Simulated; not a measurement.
# Single-point calculation of LaAs

The run: single-point calculation of LaAs (2 atoms in the cell). Method and program: DFT, PBE, plane waves, PAW, no spin polarisation.

The structure derives from an entry of the Crystallography Open Database.

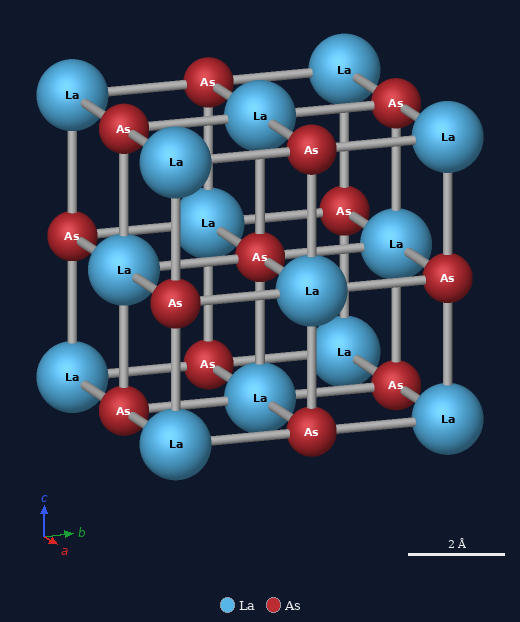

**Figure 1.** The input geometry (ball-and-stick view of the cell 4 times as large as that of the calculation, set on its symmetry axes, seen slightly off an axis). An atom can appear more than once, as a periodic image. Near neighbours in the periodic cell (some may lie outside the picture): La has 6 As at 3.06 Å; As has 6 La at 3.06 Å.

## Input
```yaml
crystal:
  lattice:
    - [0.0, 3.0625, 3.0625]
    - [3.0625, 0.0, 3.0625]
    - [3.0625, 3.0625, 0.0]
  atoms:
    - { symbol: La, position: [0.0, 0.0, 0.0] }
    - { symbol: As, position: [0.5, 0.5, 0.5] }
kpoints:
  mp_grid: { grid: [12, 12, 12] }
scf:
  occupations: { method: fermi_dirac, width: 0.05 }
hamiltonian:
  xc: pbe
  pseudopotentials: { kind: paw }
output:
  forces: true
  stress: true
  eigenvalues: true
  efg: { contact_densities: true }
  write_density: true
  write_potential: true
  elf: true
  volumetric_format: npy
basis:
  ecutwfc: 150
  ecutrho_ratio: 6
```

Machine: 1 thread of AMD EPYC (Zen 5), 32 GiB of memory available, shared host.

Run as:
```bash
dft run input.yaml --threads 1 --pin off --max-ram 2048MiB --backend cpu --events-out ev --progress --plain --runs-dir out
```

## The program's output
```
Warning: basis.ecutwfc = 150 eV is below the records' recommended 420 eV, and the density's cutoff is lower with it unless basis.ecutrho_ratio is high enough to keep the records' density cutoff: compare with a run at a higher cutoff
Warning: basis.ecutrho_ratio = 6 (ecutrho = 900 eV) is below the records' recommended 1680 eV
La: output.efg is read without spin–orbit coupling, which moves field gradients at and beside such atoms by some per cent and up to a factor of two; PAW files take it under magnetization.noncollinear and magnetization.spin_orbit
Engine: dft, x86_64-unknown-linux-gnu
Pseudopotentials: kind: paw
Pseudopotential: La, paw, valence charge 11, recommended cutoff 420 eV (normal), La.paw
Pseudopotential: As, paw, valence charge 15, recommended cutoff 420 eV (normal), As.paw
Functional definition: PBE
  parameter kappa = 0.804
  parameter beta = 0.06672455060314922
  exchange = pbe_x(kappa = kappa, mu = beta*pi^2/3)
  correlation = pbe_c(beta = beta)
Crystal: 2 atoms, lattice volume = 57.446 Å³
Basis set: ecut = 150 eV, 259 PW (Γ), exchange–correlation on 48×48×48 points (8 copies of the dense FFT grid, shifted against one another)
Bands: 17, of which v1, the nominal top of the filled ones, is band 13 counted from 1 (12 counted from 0)
Symmetry: 48 space group operations
Space group: Fm-3m (ITA 225), of the structure as read, at distance tolerance 3.9e-5 Å
k-points: 72 of 1728
Non-local potential: La, projectors of the file, l = 0: 3, l = 1: 2, l = 2: 2, l = 3: 3
Non-local potential: As, projectors of the file, l = 0: 2, l = 1: 2, l = 2: 3, l = 3: 1
PAW form: soft (Blöchl's): semilocal exchange-correlation on the pseudo side does not see the compensation charge
PAW one-centre angular grid: La, 590 points (default); XC on 64 Gauss nodes
PAW one-centre angular grid: As, 590 points (default); XC on 64 Gauss nodes
Initial density: superposition of atomic densities (neutral atoms: chi_scale 0, normalization atom), corrected by the library's trained network
Initial wavefunctions: pseudopotential atomic-orbital guess
Functional: x = pbe(κ = 0.804, μ = 0.2195149727645171), c = pbe(β = 0.06672455060314922)
SCF iter   1: F=—  HF=-11090.583995 eV  |F-HF|=—  |Δ(HF+E_count)|=         —  Δρ=5.39e-2  dr2=8.36e-1  ethr=1.77e-3  ⟨swp⟩=4.0  Hψ=5142  notcnv=0
preconditioner: auto → Kerker (q_TF=auto, 2.391 Å⁻¹)  [metal: Δε(μ)=0.108 eV  Ē_g=12.365 eV  σ=0.050 eV  W_gap=0.49  n_scr=14 (ndim 8)  ℏωp=18.3 eV  f_vac=0.000  D(μ)=0.16/eV (n_scr^D=0)]
SCF iter   2: F=—  HF=-11085.261225 eV  |F-HF|=—  |Δ(HF+E_count)|=    5.32e0  Δρ=2.83e-2  dr2=3.56e-1  ethr=1.77e-3  ⟨swp⟩=2.2  Hψ=3100  notcnv=0
SCF iter   3: F=—  HF=-11084.399355 eV  |F-HF|=—  |Δ(HF+E_count)|=   8.62e-1  Δρ=8.67e-3  dr2=8.34e-2  ethr=1.37e-3  ⟨swp⟩=2.0  Hψ=2448  notcnv=0
SCF iter   4: F=—  HF=-11084.361272 eV  |F-HF|=—  |Δ(HF+E_count)|=   3.81e-2  Δρ=1.83e-3  dr2=8.65e-4  ethr=3.21e-4  ⟨swp⟩=2.0  Hψ=1773  notcnv=0
SCF iter   5: F=—  HF=-11084.360541 eV  |F-HF|=—  |Δ(HF+E_count)|=   7.31e-4  Δρ=1.64e-4  dr2=2.25e-5  ethr=3.33e-6  ⟨swp⟩=2.4  Hψ=2052  notcnv=0
SCF iter   6: F=—  HF=-11084.360575 eV  |F-HF|=—  |Δ(HF+E_count)|=   3.39e-5  Δρ=4.26e-5  dr2=1.12e-6  ethr=8.67e-8  ⟨swp⟩=2.4  Hψ=1804  notcnv=0
SCF iter   7: F=—  HF=-11084.360575 eV  |F-HF|=—  |Δ(HF+E_count)|=   2.97e-7  Δρ=1.34e-5  dr2=1.87e-7  ethr=3.85e-10  ⟨swp⟩=7.1  Hψ=6853  notcnv=0
SCF iter   8: F=-11084.360575 eV  HF=-11084.360575 eV  |F-HF|=1.32e-9  |Δ(HF+E_count)|=   4.11e-8  Δρ=2.30e-6  dr2=4.05e-9  ethr=3.85e-10  ⟨swp⟩=6.8  Hψ=6146  notcnv=0
SCF 1 converged in 8 iterations: F = -11084.360575 eV  dr2 = 4.05e-9
  greatest PAW one-centre occupation: 1.084 electrons in one spin orbital (limit 2), on the La atom at site 0 (counted from 0), in its partial waves of l = 0
```

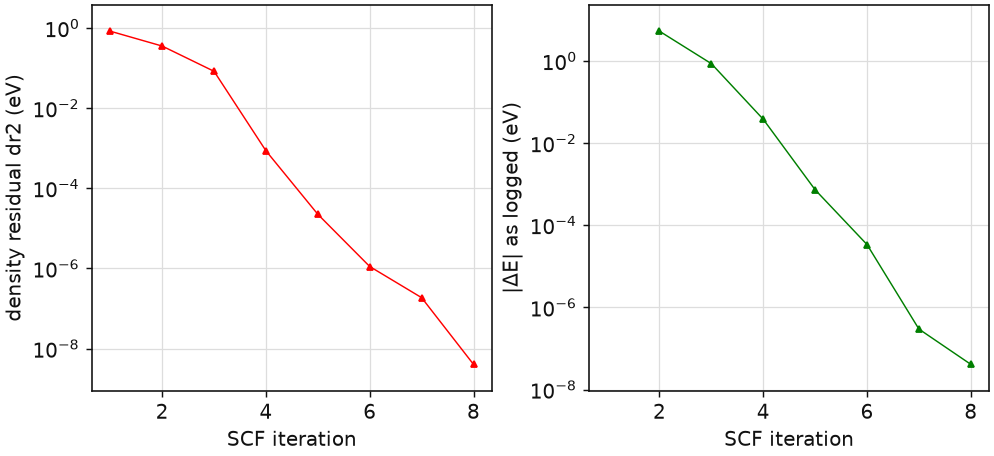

**Figure 2.** Convergence of the self-consistent field: density residual dr2 and size of the energy change against the SCF iteration. The residual falls at every step.

```
SCF converged after 8 iterations
Free energy (F): -11084.360575 eV
Harris-Foulkes:  -11084.360575 eV  (|F-HF|=1.32e-9)
Internal energy: -11084.359327 eV  (E = F + TS)
E sigma→0 (E₀):  -11084.359951 eV
Entropy (-TS):   -0.001248 eV (-0.624 meV/atom)
Fermi energy:    10.185126 eV
--- Per-component energies (eV) ---
  E_band       = -355.799036
  E_kinetic    = 319.452570
  E_local      = -2211.843570  (includes V_loc(G=0)·N_el)
  E_nonlocal   = -489.109834
  E_hartree    = 1138.793320
  E_xc         = -225.728455
  E_vxc        = -235.552173  (∫ρ·V_xc dr)
  E_paw        = -7328.464947  (= ΣΔE_a)
  E_vpaw       = -16.331749  (= ΣTr[D̂ρ^β])
  E_aug_tail   = -0.002284  (compensation charges beyond the density's cutoff)
  E_ewald      = -2287.456129
  E_smearing   = -0.001248  (= −TS)
  E_closure    = 0.000000  (closes the sum)
  Σ components = -11084.360575   (vs F -11084.360575, Δ=0.00e0)
--- Forces (eV/Å), atoms counted from 1 ---
  atom   1  La    -0.00000000    -0.00000000    -0.00000000
  atom   2  As     0.00000000     0.00000000    -0.00000000
  max |Σ_I F_I| component: 4.34e-30 eV/Å
--- Stress (GPa, compression-positive) ---
       -2.718727       0.000000       0.000000
       -0.000000      -2.718727      -0.000000
        0.000000       0.000000      -2.718727
  P = ⅓ Tr σ = -2.7187 GPa (-27.187 kbar)
--- PAW observables at the nuclei: V_zz in 10²¹ V/m², potentials from the cell's mean, atoms counted from 1 ---
  atom   1  La V_zz =    -0.000000   η = 0.0000   by run symmetry: forbidden
            electrostatic potential = -9876.612873 V   contact ρ = 2247074.849549 e/Å³
  atom   2  As V_zz =    +0.000000   η = 0.0000   by run symmetry: forbidden
            electrostatic potential = -4492.278029 V   contact ρ = 235586.379846 e/Å³
--- Band table (eV; the first three rows and the last of 72) ---
  k-point 0: bands = ["-33.4596", "-33.4596", "-33.4596", "-33.0411", "-33.0411", "-22.1252", "-5.8470", "-5.8470", "-5.8470", "-0.2874", "10.3877", "10.3877", "10.3877", "11.6681", "11.6681", "11.6681", "12.5811"]
  k-point 1: bands = ["-33.4424", "-33.4424", "-33.1546", "-33.0145", "-33.0145", "-22.0981", "-5.8895", "-5.8495", "-5.8495", "-0.2081", "9.8968", "10.0641", "10.0641", "11.8027", "11.8027", "11.8463", "12.9971"]
  k-point 2: bands = ["-33.1403", "-33.1403", "-32.7569", "-32.2735", "-32.2735", "-21.9806", "-5.9997", "-5.8509", "-5.8509", "0.0305", "9.0326", "9.4950", "9.4950", "12.0465", "12.1441", "12.1441", "14.0042"]
  k-point 71: bands = ["-33.3051", "-33.3051", "-33.1689", "-33.0123", "-32.8650", "-22.0404", "-6.1267", "-6.1267", "-6.0615", "0.3502", "8.2703", "8.8293", "8.8293", "12.8169", "12.8169", "14.7950", "14.9464"]
```

## File rho_z.tsv
```
# z_ang	rho[e/angstrom^3]
# format = dft-planar-average/11
# lattice	0.000000000	3.062500000	3.062500000
# lattice	3.062500000	0.000000000	3.062500000
# lattice	3.062500000	3.062500000	0.000000000
# sites	2
# site	57	0.000000000	0.000000000	0.000000000
# site	33	3.062500000	3.062500000	3.062500000
0.000000	3.877904e-1
0.180460	3.837304e-1
0.360919	3.711719e-1
0.541379	3.486997e-1
0.721838	3.173177e-1
0.902298	2.841782e-1
1.082757	2.602472e-1
1.263217	2.602490e-1
1.443676	3.103532e-1
1.624136	4.524427e-1
1.804595	7.060408e-1
1.985055	9.863033e-1
2.165515	1.113154e0
2.345974	9.863033e-1
2.526434	7.060408e-1
2.706893	4.524427e-1
2.887353	3.103532e-1
3.067812	2.602490e-1
3.248272	2.602472e-1
3.428731	2.841782e-1
3.609191	3.173177e-1
3.789650	3.486997e-1
3.970110	3.711719e-1
4.150569	3.837304e-1
```

## File v_z.tsv
```
# z_ang	v_es[eV]	v_tot[eV]
# format = dft-planar-average/11
# xc	pbe
# density_cutoff_ev	900
# datasets	La=:simpson_from_first_knot:soft	As=:simpson_from_first_knot:soft
# lattice	0.000000000	3.062500000	3.062500000
# lattice	3.062500000	0.000000000	3.062500000
# lattice	3.062500000	3.062500000	0.000000000
# sites	2
# site	57	0.000000000	0.000000000	0.000000000
# site	33	3.062500000	3.062500000	3.062500000
0.000000	2.105482e0	-7.985743e0
0.180460	2.140089e0	-7.923871e0
0.360919	2.413456e0	-7.601283e0
0.541379	3.183706e0	-6.754804e0
0.721838	4.507999e0	-5.284385e0
0.902298	6.079169e0	-3.554229e0
1.082757	7.305154e0	-2.219250e0
1.263217	7.957577e0	-1.490633e0
1.443676	8.402255e0	-1.022066e0
1.624136	8.972016e0	-5.293020e-1
1.804595	9.623900e0	-3.261162e-2
1.985055	1.014832e1	3.361477e-1
2.165515	1.034729e1	4.681040e-1
2.345974	1.014832e1	3.361477e-1
2.526434	9.623900e0	-3.261162e-2
2.706893	8.972016e0	-5.293020e-1
2.887353	8.402255e0	-1.022066e0
3.067812	7.957577e0	-1.490633e0
3.248272	7.305154e0	-2.219250e0
3.428731	6.079169e0	-3.554229e0
3.609191	4.507999e0	-5.284385e0
3.789650	3.183706e0	-6.754804e0
3.970110	2.413456e0	-7.601283e0
4.150569	2.140089e0	-7.923871e0
```

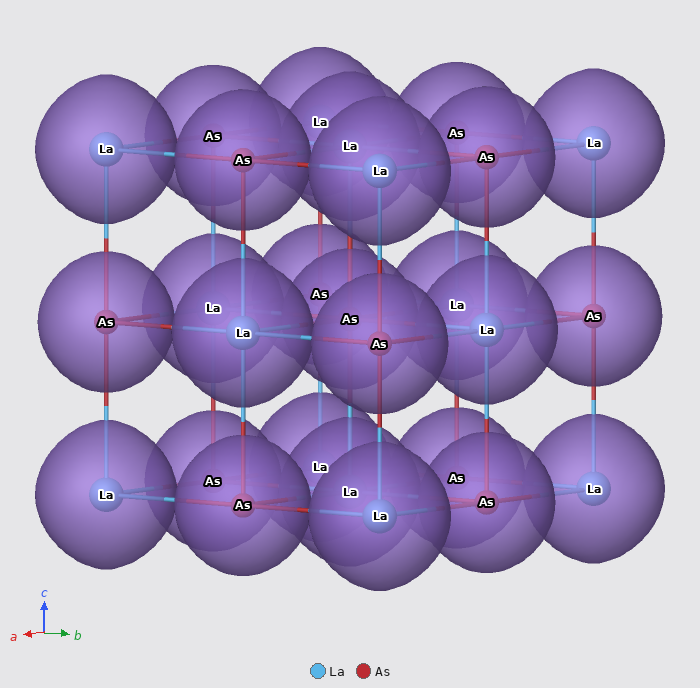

**Figure 3.** Isosurface of the valence charge density (pseudo) at 0.3 e/Å³ (purple), seen at an oblique angle. Sticks mark near contacts. The outline is the cell set on symmetry axes. At this value the density breaks into separate islands; it holds about 80 % of the electrons treated as valence (semicore included). It is pinched off along the La–As (3.06 Å) contacts. On the grid the lowest density along these lines, outside the cores, is 0.22 e/Å³ (La–As, 3.06 Å). Core electrons are frozen (PAW), so the fields are smoothed inside the atomic spheres.

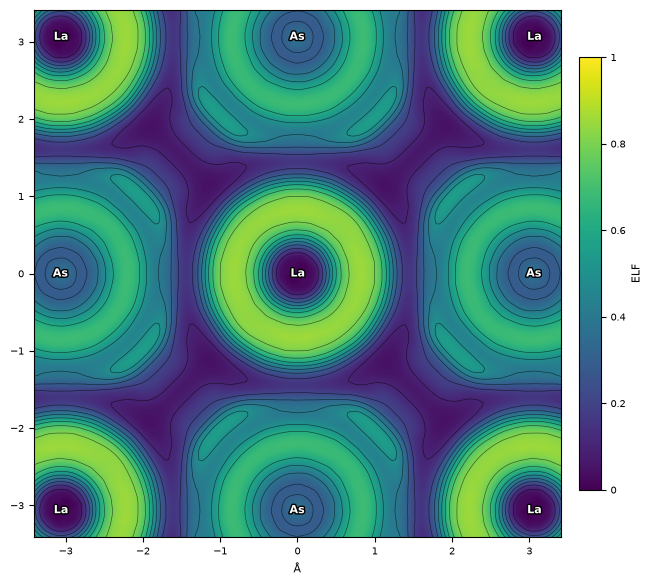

**Figure 4.** ELF on the (010) plane of the conventional cell. The section cuts through La and As sites. La–As (3.06 Å): the ELF peaks at about 0.70 in the valence shell of As, 0.8 Å from its nucleus, and drops to about 0.15 between the two atoms (a polar contact without a shared pair, in a metal). The strong features right at La lie inside the PAW spheres (semicore, d or f shells) and say nothing about bonding.

## Summary

| quantity | value |
| --- | --- |
| outcome | converged |
| space group (tolerance 0.01 Å) | Fm-3m (225) |
| electrons treated | 26 |
| free energy | −11084.3606 eV |
| Fermi energy | 10.185 eV |
| pressure | −2.72 GPa |
| largest force (length of the vector) | under 0.001 eV/Å |
| wall time | 2 s |
| peak memory | 0.45 GiB |

## Notes

Settings chosen away from the usual ones: basis.ecutrho_ratio = 6. The program warns: the cutoff is below the recommended one; the field gradients leave out spin–orbit coupling.
